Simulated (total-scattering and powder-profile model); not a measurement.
# Small-angle scattering by a nanoparticle of CaGa₂P₂

A sphere 1.2 nm across, with 42 atoms, was cut from crystalline CaGa₂P₂, and its scattering of X-rays was summed over all pairs of atoms. It lies in vacuum.

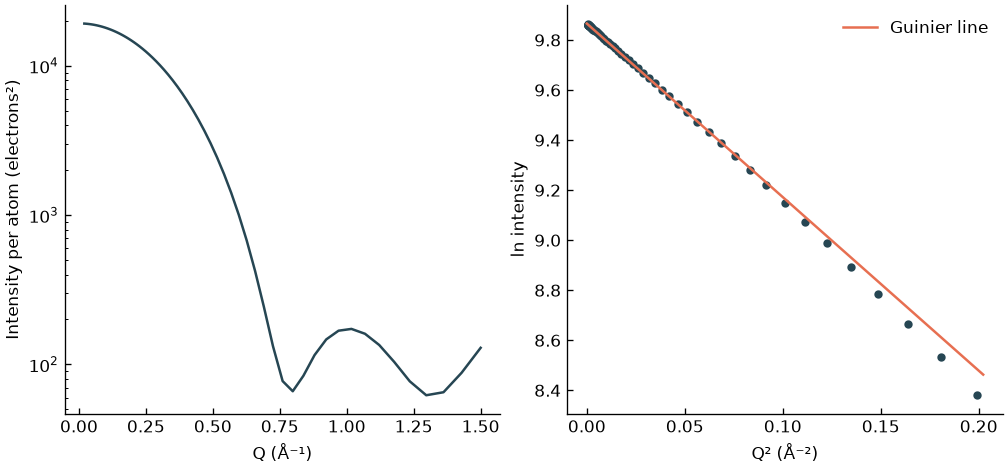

At small Q the intensity follows exp(−Q²R_g²/3). The slope of ln I against Q² is −6.9 Å², so R_g = √(3 × 6.9) = 4.5 Å; the atoms' positions give 4.4 Å. For a smooth sphere R_g = √(3/5) R, 4.6 Å for the radius of 6 Å. The first minimum, at 0.79 Å⁻¹, tells the size too: a sphere has it where QR = 4.49, so R = 5.7 Å. The run says nothing on whether this crystal structure is the stable one.

Values given without a source come from calculations.

Measured cost of a run of the study that this comes from (pymatgen, X-ray powder pattern, CaGa2P2): 1.9 s on 1 thread of Arm Neoverse N1, shared host.
